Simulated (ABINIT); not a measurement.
Phonon calculation of FeSi2 (part 1 of 3)

System: FeSi2 (P4/mmm, 3 atoms in the cell).
Method: Kohn-Sham DFT of a periodic cell, LDA, PseudoDojo NC SR LDA v0.4.1 standard, spin-polarised (ABINIT 10.8.3).

The structure derives from an entry of the Crystallography Open Database.

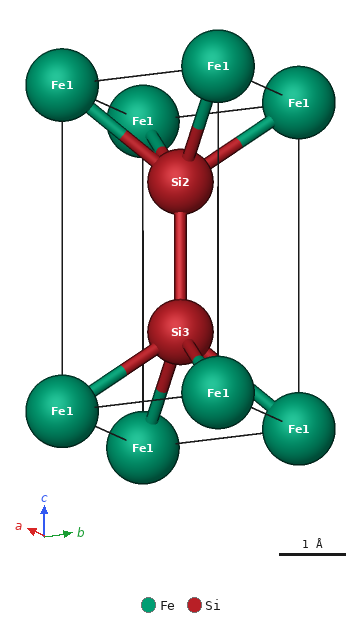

Figure 1. The structure (ball-and-stick view of the cell of the calculation, seen at an oblique angle; atoms are numbered from 1 in the order of the input). An atom can appear more than once, as a periodic image.

**Input**
```
ndtset 2

pp_dirpath "./"
pseudos "Fe.upf, Si.upf"

acell 2.684 2.684 5.128 Angstrom
rprim
     1.0000000000     0.0000000000     0.0000000000
     0.0000000000     1.0000000000     0.0000000000
     0.0000000000     0.0000000000     1.0000000000
ntypat 2
znucl 26 14
natom 3
typat 1 2 2
xred
            0.0            0.0            0.0
            1/2            1/2   0.7300000000
            1/2            1/2   0.2700000000

ecut 46.0

ngkpt 8 8 4
nshiftk 1
shiftk 0.5 0.5 0.5

ixc 7

nband 21
occopt 3
tsmear 0.05 eV

nsppol 2
spinat
     0.0000000000     0.0000000000     3.0000000000
     0.0000000000     0.0000000000     0.0000000000
     0.0000000000     0.0000000000     0.0000000000

nstep 80

prteig 0
prtebands 0
prtwf 0
prtden 0
prtpot 0

kptopt1 1
tolvrs1 1.0e-15
prtwf1 1
tolwfr1 1.0e-14
nbdbuf1 4
nline1 6

rfphon2 1
rfatpol2 1 3
rfdir2 1 1 1
getwfk2 1
kptopt2 2
nqpt2 1
qpt2 0.0 0.0 0.0
tolvrs2 1.0e-8
```

**File mrgddb.in**
```
merged_DDB
FeSi2
2
runo_DS1_DDB
runo_DS2_DDB
```

**File anaddb.abi**
```
ddb_filepath "merged_DDB"
output_file "anaddb.abo"
outdata_prefix "ana"
asr 2
chneut 0
dipdip 0
dieflag 0
enunit 0
eivec 1
nph1l 1
qph1l 0.0 0.0 0.0 1.0
```

Machine: 4 threads of Arm Neoverse V1, 24 GiB of memory available, shared host.

Launched with:
```bash
mpirun --bind-to none -np 4 abinit run.abi > log 2>&1
mrgddb < mrgddb.in > mrgddb.log 2>&1
anaddb anaddb.abi > anaddb.log 2>&1
```

**Log**
```
.Version 10.8.3 of ABINIT
 DATASET    1 : space group P4/m m m (#123); Bravais tP (primitive tetrag.)
================================================================================
 Values of the parameters that define the memory need for DATASET  1.
     intxc =       0    ionmov =       0      iscf =       7    lmnmax =       6
     lnmax =       6     mgfft =      60  mpssoang =       3    mqgrid =    3001
     natom =       3  nloc_mem =       1    nspden =       2   nspinor =       1
    nsppol =       2      nsym =      16    n1xccc =    2501    ntypat =       2
    occopt =       3   xclevel =       1
       mpw =        3731          nfft =       61440          nkpt =          20
================================================================================
================================================================================

 DATASET    2 : space group P4/m m m (#123); Bravais tP (primitive tetrag.)
================================================================================
 Values of the parameters that define the memory need for DATASET  2 (RF).
     intxc =       0      iscf =       7    lmnmax =       6     lnmax =       6
     mgfft =      60  mpssoang =       3    mqgrid =    3001     natom =       3
  nloc_mem =       1    nspden =       2   nspinor =       1    nsppol =       2
      nsym =      16    n1xccc =    2501    ntypat =       2    occopt =       3
   xclevel =       1
      nfft =       61440          nkpt =         128
================================================================================
================================================================================

--------------------------------------------------------------------------------
------------- Echo of variables that govern the present computation ------------
--------------------------------------------------------------------------------
 -outvars: echo values of preprocessed input variables --------
            acell      5.0720249219E+00  5.0720249219E+00  9.6905155737E+00 Bohr
              amu      5.58470000E+01  2.80855000E+01
             ecut      4.60000000E+01 Hartree
           getwfk1          0
           getwfk2          1
              ixc           7
           jdtset        1    2
                       outvar_i_n : Printing only first  50 k-points.
           kptopt1          1
           kptopt2          2
         kptrlatt        8    0    0      0    8    0      0    0    4
          kptrlen      3.87620623E+01
            natom           3
            nband1         21
            nband2         21
           nbdbuf1          4
           nbdbuf2          2
           ndtset           2
            ngfft          32      32      60
             nkpt1         20
             nkpt2        128
            nline1          6
            nline2          4
             nqpt1          0
             nqpt2          1
           nspden           2
           nsppol           2
            nstep          80
             nsym          16
           ntypat           2
                       prtocc : prtvol=0, do not print more k-points.
                       1.000000  1.000000  1.000000  1.000000  1.000000  1.000000
                       1.000000  1.000000  1.000000  1.000000  1.000000  1.000000
                       0.000000  0.000000  0.000000  0.000000  0.000000  0.000000
                       0.000000  0.000000  0.000000
                       1.000000  1.000000  1.000000  1.000000  1.000000  1.000000
                       1.000000  1.000000  1.000000  1.000000  1.000000  1.000000
                       0.000000  0.000000  0.000000  0.000000  0.000000  0.000000
                       0.000000  0.000000  0.000000
                       1.000000  1.000000  1.000000  1.000000  1.000000  1.000000
                       1.000000  1.000000  1.000000  1.000000  1.000000  1.000000
                       0.000000  0.000000  0.000000  0.000000  0.000000  0.000000
                       0.000000  0.000000  0.000000
                       1.000000  1.000000  1.000000  1.000000  1.000000  1.000000
                       1.000000  1.000000  1.000000  1.000000  1.000000  1.000000
                       0.000000  0.000000  0.000000  0.000000  0.000000  0.000000
                       0.000000  0.000000  0.000000
                       1.000000  1.000000  1.000000  1.000000  1.000000  1.000000
                       1.000000  1.000000  1.000000  1.000000  1.000000  1.000000
                       0.000000  0.000000  0.000000  0.000000  0.000000  0.000000
                       0.000000  0.000000  0.000000
                       1.000000  1.000000  1.000000  1.000000  1.000000  1.000000
                       1.000000  1.000000  1.000000  1.000000  1.000000  1.000000
                       0.000000  0.000000  0.000000  0.000000  0.000000  0.000000
                       0.000000  0.000000  0.000000
                       1.000000  1.000000  1.000000  1.000000  1.000000  1.000000
                       1.000000  1.000000  1.000000  1.000000  1.000000  1.000000
                       0.000000  0.000000  0.000000  0.000000  0.000000  0.000000
                       0.000000  0.000000  0.000000
                       1.000000  1.000000  1.000000  1.000000  1.000000  1.000000
                       1.000000  1.000000  1.000000  1.000000  1.000000  1.000000
                       0.000000  0.000000  0.000000  0.000000  0.000000  0.000000
                       0.000000  0.000000  0.000000
                       1.000000  1.000000  1.000000  1.000000  1.000000  1.000000
                       1.000000  1.000000  1.000000  1.000000  1.000000  1.000000
                       0.000000  0.000000  0.000000  0.000000  0.000000  0.000000
                       0.000000  0.000000  0.000000
                       1.000000  1.000000  1.000000  1.000000  1.000000  1.000000
                       1.000000  1.000000  1.000000  1.000000  1.000000  1.000000
                       0.000000  0.000000  0.000000  0.000000  0.000000  0.000000
                       0.000000  0.000000  0.000000
                       1.000000  1.000000  1.000000  1.000000  1.000000  1.000000
                       1.000000  1.000000  1.000000  1.000000  1.000000  1.000000
                       0.000000  0.000000  0.000000  0.000000  0.000000  0.000000
                       0.000000  0.000000  0.000000
                       1.000000  1.000000  1.000000  1.000000  1.000000  1.000000
                       1.000000  1.000000  1.000000  1.000000  1.000000  1.000000
                       0.000000  0.000000  0.000000  0.000000  0.000000  0.000000
                       0.000000  0.000000  0.000000
                       1.000000  1.000000  1.000000  1.000000  1.000000  1.000000
                       1.000000  1.000000  1.000000  1.000000  1.000000  1.000000
                       0.000000  0.000000  0.000000  0.000000  0.000000  0.000000
                       0.000000  0.000000  0.000000
                       1.000000  1.000000  1.000000  1.000000  1.000000  1.000000
                       1.000000  1.000000  1.000000  1.000000  1.000000  1.000000
                       0.000000  0.000000  0.000000  0.000000  0.000000  0.000000
                       0.000000  0.000000  0.000000
                       1.000000  1.000000  1.000000  1.000000  1.000000  1.000000
                       1.000000  1.000000  1.000000  1.000000  1.000000  1.000000
                       0.000000  0.000000  0.000000  0.000000  0.000000  0.000000
                       0.000000  0.000000  0.000000
                       1.000000  1.000000  1.000000  1.000000  1.000000  1.000000
                       1.000000  1.000000  1.000000  1.000000  1.000000  1.000000
                       0.000000  0.000000  0.000000  0.000000  0.000000  0.000000
                       0.000000  0.000000  0.000000
                       1.000000  1.000000  1.000000  1.000000  1.000000  1.000000
                       1.000000  1.000000  1.000000  1.000000  1.000000  1.000000
                       0.000000  0.000000  0.000000  0.000000  0.000000  0.000000
                       0.000000  0.000000  0.000000
                       1.000000  1.000000  1.000000  1.000000  1.000000  1.000000
                       1.000000  1.000000  1.000000  1.000000  1.000000  1.000000
                       0.000000  0.000000  0.000000  0.000000  0.000000  0.000000
                       0.000000  0.000000  0.000000
                       1.000000  1.000000  1.000000  1.000000  1.000000  1.000000
                       1.000000  1.000000  1.000000  1.000000  1.000000  1.000000
                       0.000000  0.000000  0.000000  0.000000  0.000000  0.000000
                       0.000000  0.000000  0.000000
                       1.000000  1.000000  1.000000  1.000000  1.000000  1.000000
                       1.000000  1.000000  1.000000  1.000000  1.000000  1.000000
                       0.000000  0.000000  0.000000  0.000000  0.000000  0.000000
                       0.000000  0.000000  0.000000
                       1.000000  1.000000  1.000000  1.000000  1.000000  1.000000
                       1.000000  1.000000  1.000000  1.000000  1.000000  1.000000
                       0.000000  0.000000  0.000000  0.000000  0.000000  0.000000
                       0.000000  0.000000  0.000000
                       1.000000  1.000000  1.000000  1.000000  1.000000  1.000000
                       1.000000  1.000000  1.000000  1.000000  1.000000  1.000000
                       0.000000  0.000000  0.000000  0.000000  0.000000  0.000000
                       0.000000  0.000000  0.000000
                       1.000000  1.000000  1.000000  1.000000  1.000000  1.000000
                       1.000000  1.000000  1.000000  1.000000  1.000000  1.000000
                       0.000000  0.000000  0.000000  0.000000  0.000000  0.000000
                       0.000000  0.000000  0.000000
                       1.000000  1.000000  1.000000  1.000000  1.000000  1.000000
                       1.000000  1.000000  1.000000  1.000000  1.000000  1.000000
                       0.000000  0.000000  0.000000  0.000000  0.000000  0.000000
                       0.000000  0.000000  0.000000
                       1.000000  1.000000  1.000000  1.000000  1.000000  1.000000
                       1.000000  1.000000  1.000000  1.000000  1.000000  1.000000
                       0.000000  0.000000  0.000000  0.000000  0.000000  0.000000
                       0.000000  0.000000  0.000000
                       1.000000  1.000000  1.000000  1.000000  1.000000  1.000000
                       1.000000  1.000000  1.000000  1.000000  1.000000  1.000000
                       0.000000  0.000000  0.000000  0.000000  0.000000  0.000000
                       0.000000  0.000000  0.000000
                       1.000000  1.000000  1.000000  1.000000  1.000000  1.000000
                       1.000000  1.000000  1.000000  1.000000  1.000000  1.000000
                       0.000000  0.000000  0.000000  0.000000  0.000000  0.000000
                       0.000000  0.000000  0.000000
                       1.000000  1.000000  1.000000  1.000000  1.000000  1.000000
                       1.000000  1.000000  1.000000  1.000000  1.000000  1.000000
                       0.000000  0.000000  0.000000  0.000000  0.000000  0.000000
                       0.000000  0.000000  0.000000
                       1.000000  1.000000  1.000000  1.000000  1.000000  1.000000
                       1.000000  1.000000  1.000000  1.000000  1.000000  1.000000
                       0.000000  0.000000  0.000000  0.000000  0.000000  0.000000
                       0.000000  0.000000  0.000000
                       1.000000  1.000000  1.000000  1.000000  1.000000  1.000000
                       1.000000  1.000000  1.000000  1.000000  1.000000  1.000000
                       0.000000  0.000000  0.000000  0.000000  0.000000  0.000000
                       0.000000  0.000000  0.000000
                       1.000000  1.000000  1.000000  1.000000  1.000000  1.000000
                       1.000000  1.000000  1.000000  1.000000  1.000000  1.000000
                       0.000000  0.000000  0.000000  0.000000  0.000000  0.000000
                       0.000000  0.000000  0.000000
                       1.000000  1.000000  1.000000  1.000000  1.000000  1.000000
                       1.000000  1.000000  1.000000  1.000000  1.000000  1.000000
                       0.000000  0.000000  0.000000  0.000000  0.000000  0.000000
                       0.000000  0.000000  0.000000
                       1.000000  1.000000  1.000000  1.000000  1.000000  1.000000
                       1.000000  1.000000  1.000000  1.000000  1.000000  1.000000
                       0.000000  0.000000  0.000000  0.000000  0.000000  0.000000
                       0.000000  0.000000  0.000000
                       1.000000  1.000000  1.000000  1.000000  1.000000  1.000000
                       1.000000  1.000000  1.000000  1.000000  1.000000  1.000000
                       0.000000  0.000000  0.000000  0.000000  0.000000  0.000000
                       0.000000  0.000000  0.000000
                       1.000000  1.000000  1.000000  1.000000  1.000000  1.000000
                       1.000000  1.000000  1.000000  1.000000  1.000000  1.000000
                       0.000000  0.000000  0.000000  0.000000  0.000000  0.000000
                       0.000000  0.000000  0.000000
                       1.000000  1.000000  1.000000  1.000000  1.000000  1.000000
                       1.000000  1.000000  1.000000  1.000000  1.000000  1.000000
                       0.000000  0.000000  0.000000  0.000000  0.000000  0.000000
                       0.000000  0.000000  0.000000
                       1.000000  1.000000  1.000000  1.000000  1.000000  1.000000
                       1.000000  1.000000  1.000000  1.000000  1.000000  1.000000
                       0.000000  0.000000  0.000000  0.000000  0.000000  0.000000
                       0.000000  0.000000  0.000000
                       1.000000  1.000000  1.000000  1.000000  1.000000  1.000000
                       1.000000  1.000000  1.000000  1.000000  1.000000  1.000000
                       0.000000  0.000000  0.000000  0.000000  0.000000  0.000000
                       0.000000  0.000000  0.000000
                       1.000000  1.000000  1.000000  1.000000  1.000000  1.000000
                       1.000000  1.000000  1.000000  1.000000  1.000000  1.000000
                       0.000000  0.000000  0.000000  0.000000  0.000000  0.000000
                       0.000000  0.000000  0.000000
                       1.000000  1.000000  1.000000  1.000000  1.000000  1.000000
                       1.000000  1.000000  1.000000  1.000000  1.000000  1.000000
                       0.000000  0.000000  0.000000  0.000000  0.000000  0.000000
                       0.000000  0.000000  0.000000
                       1.000000  1.000000  1.000000  1.000000  1.000000  1.000000
                       1.000000  1.000000  1.000000  1.000000  1.000000  1.000000
                       0.000000  0.000000  0.000000  0.000000  0.000000  0.000000
                       0.000000  0.000000  0.000000
                       1.000000  1.000000  1.000000  1.000000  1.000000  1.000000
                       1.000000  1.000000  1.000000  1.000000  1.000000  1.000000
                       0.000000  0.000000  0.000000  0.000000  0.000000  0.000000
                       0.000000  0.000000  0.000000
                       1.000000  1.000000  1.000000  1.000000  1.000000  1.000000
                       1.000000  1.000000  1.000000  1.000000  1.000000  1.000000
                       0.000000  0.000000  0.000000  0.000000  0.000000  0.000000
                       0.000000  0.000000  0.000000
                       1.000000  1.000000  1.000000  1.000000  1.000000  1.000000
                       1.000000  1.000000  1.000000  1.000000  1.000000  1.000000
                       0.000000  0.000000  0.000000  0.000000  0.000000  0.000000
                       0.000000  0.000000  0.000000
                       1.000000  1.000000  1.000000  1.000000  1.000000  1.000000
                       1.000000  1.000000  1.000000  1.000000  1.000000  1.000000
                       0.000000  0.000000  0.000000  0.000000  0.000000  0.000000
                       0.000000  0.000000  0.000000
                       1.000000  1.000000  1.000000  1.000000  1.000000  1.000000
                       1.000000  1.000000  1.000000  1.000000  1.000000  1.000000
                       0.000000  0.000000  0.000000  0.000000  0.000000  0.000000
                       0.000000  0.000000  0.000000
```
